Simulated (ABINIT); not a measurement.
**Positron calculation of CaPb3 (part 1 of 2)**

System: CaPb3 (Pm-3m, 4 atoms in the cell).
Method: Kohn-Sham DFT of a periodic cell, PBEsol, JTH PAW PBE v2.0, no spin polarisation (ABINIT 10.8.3).

The structure derives from an entry of the Crystallography Open Database.

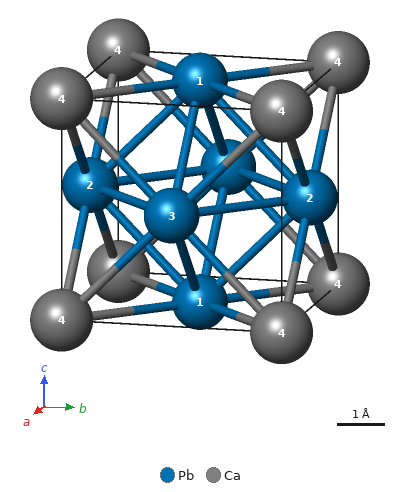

The structure as given in the input (ball-and-stick view of the cell of the calculation, seen slightly off an axis; atoms are numbered from 1 in the order of the input). An atom can appear more than once, as a periodic image.

Input file:
```
# Datasets
ndtset 2

# Pseudopotentials
pp_dirpath "./"
pseudos "Pb.GGA_PBE-JTH.xml, Ca.GGA_PBE-JTH.xml"

# Structure
acell 3*1.0 Angstrom
rprim
     4.8910000000     0.0000000000     0.0000000000
     0.0000000000     4.8910000000     0.0000000000
     0.0000000000     0.0000000000     4.8910000000
ntypat 2
znucl 82 20
natom 4
typat 1 1 1 2
xred
            1/2            1/2            0.0
            1/2            0.0            1/2
            0.0            1/2            1/2
            0.0            0.0            0.0

# Plane-wave basis
ecut 517.016339 eV
pawecutdg 38.0

# Exchange and correlation
ixc -116133

# SCF cycle
nstep 80

# Output
iomode 3
prteig 0
prtebands 0
prtwf 0

# Dataset 1: electrons
kptopt1 1
ngkpt1 4 4 4
nshiftk1 1
shiftk1 0.0 0.0 0.0
nband1 32
occopt1 6
tsmear1 0.2 eV
tolvrs1 1.0e-10
prtden1 1

# Dataset 2: positron in the electrons' density
positron2 1
ixcpositron2 11
getden2 1
kptopt2 0
nkpt2 1
kpt2 0.0 0.0 0.0
nband2 1
occopt2 2
occ2 1.0
posocc2 1.0
toldfe2 1.0e-7
nline2 10
nnsclo2 2
optforces2 0
optstress2 0
prtden2 0
```

Command:
```bash
abinit run.abi > log 2>&1
```

Log:
```
.Version 10.8.3 of ABINIT
 DATASET    1 : space group Pm -3 m (#221); Bravais cP (primitive cubic)
================================================================================
 Values of the parameters that define the memory need for DATASET  1.
     intxc =       0    ionmov =       0      iscf =      17    lmnmax =      18
     lnmax =       6     mgfft =      40  mpssoang =       3    mqgrid =    3001
     natom =       4  nloc_mem =       2    nspden =       1   nspinor =       1
    nsppol =       1      nsym =      48    n1xccc =       1    ntypat =       2
    occopt =       6   xclevel =       2
       mpw =        3136          nfft =       64000          nkpt =          10
 PAW method is used; the additional fine FFT grid is defined by:
   mgfftf=        54    nfftf =    157464
================================================================================
================================================================================

 DATASET    2 : space group Pm -3 m (#221); Bravais cP (primitive cubic)
================================================================================
 Values of the parameters that define the memory need for DATASET  2.
     intxc =       0    ionmov =       0      iscf =      17    lmnmax =      18
     lnmax =       6     mgfft =      40  mpssoang =       3    mqgrid =    3001
     natom =       4  nloc_mem =       2    nspden =       1   nspinor =       1
    nsppol =       1      nsym =      48    n1xccc =       1    ntypat =       2
    occopt =       2   xclevel =       2
       mpw =        1560          nfft =       64000          nkpt =           1
 PAW method is used; the additional fine FFT grid is defined by:
   mgfftf=        54    nfftf =    157464
================================================================================
================================================================================

--------------------------------------------------------------------------------
------------- Echo of variables that govern the present computation ------------
--------------------------------------------------------------------------------
 -outvars: echo values of preprocessed input variables --------
            acell      1.8897261259E+00  1.8897261259E+00  1.8897261259E+00 Bohr
              amu      2.07200000E+02  4.00780000E+01
             ecut      1.90000000E+01 Hartree
           getden1          0
           getden2          1
              ixc     -116133
      ixcpositron1          1
      ixcpositron2         11
           jdtset        1    2
           kptopt1          1
           kptopt2          0
         kptrlatt        4    0    0      0    4    0      0    0    4
          kptrlen1     3.69706019E+01
          kptrlen2     3.00000000E+01
            natom           4
            nband1         32
            nband2          1
           ndtset           2
            ngfft          40      40      40
          ngfftdg          54      54      54
             nkpt1         10
             nkpt2          1
            nline1          4
            nline2         10
           nnsclo1          0
           nnsclo2          2
            nstep          80
             nsym          48
           ntypat           2
           occopt1          6
           occopt2          2
        optforces1          2
        optforces2          0
        optstress1          1
        optstress2          0
        pawecutdg      3.80000000E+01 Hartree
         positron1          0
         positron2          1
           prtden1          1
           prtden2          0
        prtebands           0
           prteig           0
            prtwf           0
            rprim      4.8910000000E+00  0.0000000000E+00  0.0000000000E+00
                       0.0000000000E+00  4.8910000000E+00  0.0000000000E+00
                       0.0000000000E+00  0.0000000000E+00  4.8910000000E+00
           shiftk1     0.00000000E+00  0.00000000E+00  0.00000000E+00
           shiftk2     5.00000000E-01  5.00000000E-01  5.00000000E-01
          spgroup         221
           toldfe1     0.00000000E+00 Hartree
           toldfe2     1.00000000E-07 Hartree
           tolvrs1     1.00000000E-10
           tolvrs2     0.00000000E+00
           tsmear1     7.34986444E-03 Hartree
           tsmear2     1.00000000E-02 Hartree
            typat      1  1  1  2
           useylm           1
           xangst      2.4455000000E+00  2.4455000000E+00  0.0000000000E+00
                       2.4455000000E+00  0.0000000000E+00  2.4455000000E+00
                       0.0000000000E+00  2.4455000000E+00  2.4455000000E+00
                       0.0000000000E+00  0.0000000000E+00  0.0000000000E+00
            xcart      4.6213252409E+00  4.6213252409E+00  0.0000000000E+00
                       4.6213252409E+00  0.0000000000E+00  4.6213252409E+00
                       0.0000000000E+00  4.6213252409E+00  4.6213252409E+00
                       0.0000000000E+00  0.0000000000E+00  0.0000000000E+00
             xred      5.0000000000E-01  5.0000000000E-01  0.0000000000E+00
                       5.0000000000E-01  0.0000000000E+00  5.0000000000E-01
                       0.0000000000E+00  5.0000000000E-01  5.0000000000E-01
                       0.0000000000E+00  0.0000000000E+00  0.0000000000E+00
            znucl       82.00000   20.00000

================================================================================

 chkinp: Checking input parameters for consistency, jdtset=   1.

 chkinp: Checking input parameters for consistency, jdtset=   2.

================================================================================
== DATASET  1 ==================================================================

--- !DatasetInfo
iteration_state: {dtset: 1, }
dimensions: {natom: 4, nkpt: 10, mband: 32, nsppol: 1, nspinor: 1, nspden: 1, mpw: 3136, }
cutoff_energies: {ecut:  19.0, pawecutdg:  38.0, }
electrons: {nelect:   5.20000000E+01, charge:   0.00000000E+00, occopt:   6.00000000E+00, tsmear:   7.34986444E-03, }
meta: {optdriver: 0, ionmov: 0, optcell: 0, iscf: 17, paral_kgb: 0, }
...

 Real(R)+Recip(G) space primitive vectors, cartesian coordinates (Bohr,Bohr^-1):
 R(1)=  9.2426505  0.0000000  0.0000000  G(1)=  0.1081941  0.0000000  0.0000000
 R(2)=  0.0000000  9.2426505  0.0000000  G(2)=  0.0000000  0.1081941  0.0000000
 R(3)=  0.0000000  0.0000000  9.2426505  G(3)=  0.0000000  0.0000000  0.1081941
 Unit cell volume ucvol=  7.8956809E+02 bohr^3
 Angles (23,13,12)=  9.00000000E+01  9.00000000E+01  9.00000000E+01 degrees

 Coarse grid specifications (used for wave-functions):

 getcut: wavevector=  0.0000  0.0000  0.0000  ngfft=  40  40  40
         ecut(hartree)=     19.000   => boxcut(ratio)=   2.20557

 getcut : COMMENT -
  Note that boxcut > 2.2 ; recall that boxcut=Gcut(box)/Gcut(sphere) = 2
  is sufficient for exact treatment of convolution.
  Such a large boxcut is a waste : you could raise ecut
  e.g. ecut=   23.106634 Hartrees makes boxcut=2

 Fine grid specifications (used for densities):

 getcut: wavevector=  0.0000  0.0000  0.0000  ngfft=  54  54  54
         ecut(hartree)=     38.000   => boxcut(ratio)=   2.10543

--- Pseudopotential description ------------------------------------------------
- pspini: atom type   1  psp file is ./Pb.GGA_PBE-JTH.xml
 Pseudopotential format is: paw10
 basis_size (lnmax)=  6 (lmn_size= 18), orbitals=   0   0   1   1   2   2
 Spheres core radius: rc_sph= 2.40264019
 Shapefunction is BESSEL type: shapef(r,l)=aa(1,l)*jl(q(1,l)*r)+aa(2,l)*jl(q(2,l)*r)
 Radius for shape functions =  2.00872932
 Compensation charge density is not taken into account in XC energy/potential

- pspini: atom type   2  psp file is ./Ca.GGA_PBE-JTH.xml
 Pseudopotential format is: paw10
 basis_size (lnmax)=  6 (lmn_size= 18), orbitals=   0   0   1   1   2   2
 Spheres core radius: rc_sph= 1.91415326
 Shapefunction is SIN type: shapef(r)=[sin(pi*r/rshp)/(pi*r/rshp)]**2
 Radius for shape functions =  1.70813664
 Compensation charge density is not taken into account in XC energy/potential

   4.51670400E+03                                ecore*ucvol(ha*bohr**3)
--------------------------------------------------------------------------------

================================================================================

--- !BeginCycle
iteration_state: {dtset: 1, }
solver: {iscf: 17, nstep: 80, nline: 4, wfoptalg: 10, }
tolerances: {tolvrs: 1.00E-10, }
...

     iter   Etot(hartree)      deltaE(h)  residm     nres2
 ETOT  1  -216.56130292721    -2.166E+02 2.921E+00 7.854E+00
 ETOT  2  -220.75705231806    -4.196E+00 2.508E-01 4.530E+00
 ETOT  3  -220.76151442623    -4.462E-03 1.483E-01 1.237E+00
 ETOT  4  -220.75916469144     2.350E-03 4.729E-02 2.304E-01
 ETOT  5  -220.75845662704     7.081E-04 2.495E-02 2.046E-02
 ETOT  6  -220.75839960903     5.702E-05 5.395E-02 2.170E-03
 ETOT  7  -220.75839777090     1.838E-06 8.045E-03 2.863E-04
 ETOT  8  -220.75839655928     1.212E-06 9.802E-03 3.124E-06
 ETOT  9  -220.75839667662    -1.173E-07 1.187E-03 3.407E-06
 ETOT 10  -220.75839667109     5.535E-09 1.608E-03 4.178E-07
 ETOT 11  -220.75839666601     5.081E-09 7.707E-04 1.954E-08
 ETOT 12  -220.75839666625    -2.419E-10 1.932E-03 3.279E-09
 ETOT 13  -220.75839666627    -1.830E-11 8.152E-04 5.814E-10
 ETOT 14  -220.75839666627    -2.188E-12 1.957E-03 1.708E-11

 At SCF step   14       nres2   =  1.71E-11 < tolvrs=  1.00E-10 =>converged.

 Cartesian components of stress tensor (hartree/bohr^3)
  sigma(1 1)=  3.13048445E-05  sigma(3 2)=  0.00000000E+00
  sigma(2 2)=  3.13048445E-05  sigma(3 1)=  0.00000000E+00
  sigma(3 3)=  3.13048445E-05  sigma(2 1)=  0.00000000E+00

--- !ResultsGS
iteration_state: {dtset: 1, }
comment   : Summary of ground state results
lattice_vectors:
- [  9.2426505,   0.0000000,   0.0000000, ]
- [  0.0000000,   9.2426505,   0.0000000, ]
- [  0.0000000,   0.0000000,   9.2426505, ]
lattice_lengths: [   9.24265,    9.24265,    9.24265, ]
lattice_angles: [ 90.000,  90.000,  90.000, ] # degrees, (23, 13, 12)
lattice_volume:   7.8956809E+02
convergence: {deltae: -2.188E-12, res2:  1.708E-11, residm:  1.957E-03, diffor: null, }
etotal    :  -2.20758397E+02
entropy   :   0.00000000E+00
fermie    :   2.53329243E-01
cartesian_stress_tensor: # hartree/bohr^3
- [  3.13048445E-05,   0.00000000E+00,   0.00000000E+00, ]
- [  0.00000000E+00,   3.13048445E-05,   0.00000000E+00, ]
- [  0.00000000E+00,   0.00000000E+00,   3.13048445E-05, ]
pressure_GPa:  -9.2102E-01
xred      :
- [  5.0000E-01,   5.0000E-01,   0.0000E+00, Pb]
- [  5.0000E-01,   0.0000E+00,   5.0000E-01, Pb]
- [  0.0000E+00,   5.0000E-01,   5.0000E-01, Pb]
- [  0.0000E+00,   0.0000E+00,   0.0000E+00, Ca]
cartesian_forces: # hartree/bohr
- [ -0.00000000E+00,  -0.00000000E+00,  -0.00000000E+00, ]
- [ -0.00000000E+00,  -0.00000000E+00,  -0.00000000E+00, ]
- [ -0.00000000E+00,  -0.00000000E+00,  -0.00000000E+00, ]
- [ -0.00000000E+00,  -0.00000000E+00,  -0.00000000E+00, ]
force_length_stats: {min:   0.00000000E+00, max:   0.00000000E+00, mean:   0.00000000E+00, }
...

 Integrated electronic density in atomic spheres:
 ------------------------------------------------
 Atom  Sphere_radius  Integrated_density
    1        2.40264         11.42581180
    2        2.40264         11.42581180
    3        2.40264         11.42581180
    4        1.91415          7.42160929

================================================================================

 ----iterations are completed or convergence reached----

 Mean square residual over all n,k,spin=   11.845E-06; max=  19.571E-04
 reduced coordinates (array xred) for    4 atoms
       0.500000000000      0.500000000000      0.000000000000
       0.500000000000      0.000000000000      0.500000000000
       0.000000000000      0.500000000000      0.500000000000
       0.000000000000      0.000000000000      0.000000000000
 rms dE/dt=  0.0000E+00; max dE/dt=  0.0000E+00; dE/dt below (all hartree)
    1       0.000000000000      0.000000000000      0.000000000000
    2       0.000000000000      0.000000000000      0.000000000000
    3       0.000000000000      0.000000000000      0.000000000000
    4       0.000000000000      0.000000000000      0.000000000000
```

Cost: the ABINIT run behind this (4 atoms in its input) needed 48 s of wall time on one thread of Arm Neoverse V1. The host was shared, so the time is rough.
